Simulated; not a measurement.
# How the atoms sit in AlGaAs₂

AlGaAs₂ in the trigonal space group R3m, with a = 4.008 Å and c = 19.631 Å. This is the relaxed structure, by PBEsol.

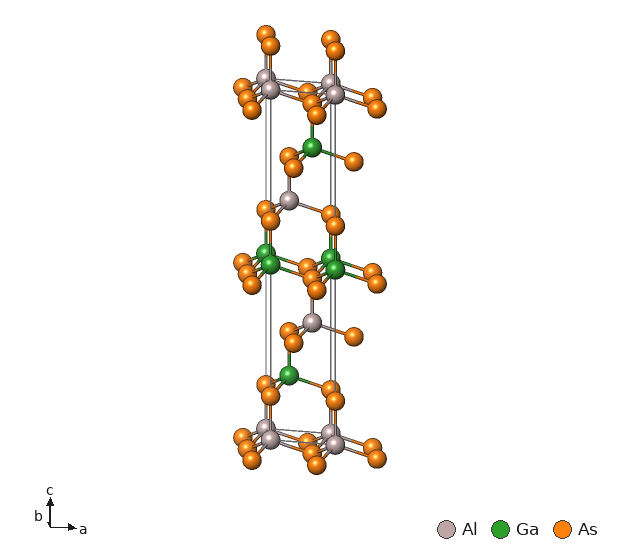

Thin lines mark the conventional cell. Atoms beyond the cell are drawn where they complete the neighbours of those inside.

Around each Al lie four As, at the corners of a tetrahedron, 2.45–2.46 Å away. Around each Ga lie four As, at the corners of a regular tetrahedron, 2.45–2.46 Å away. The AlAs₄ tetrahedra share corners with one another. The GaAs₄ tetrahedra share corners with one another. The bonds link all atoms into one three-dimensional net.

The conventional cell holds 3 formula units in 273.1 Å³, which makes a density of 4.50 g/cm³. The run says nothing on whether this crystal structure is the stable one.

Cost of the run (cell relaxation, PBEsol, AlGaAs2, 4 atoms, k-mesh 9×9×9, cutoff 420 eV): 11 s of wall time on 2 threads of AMD EPYC 9R45 (Zen 5), shared host.
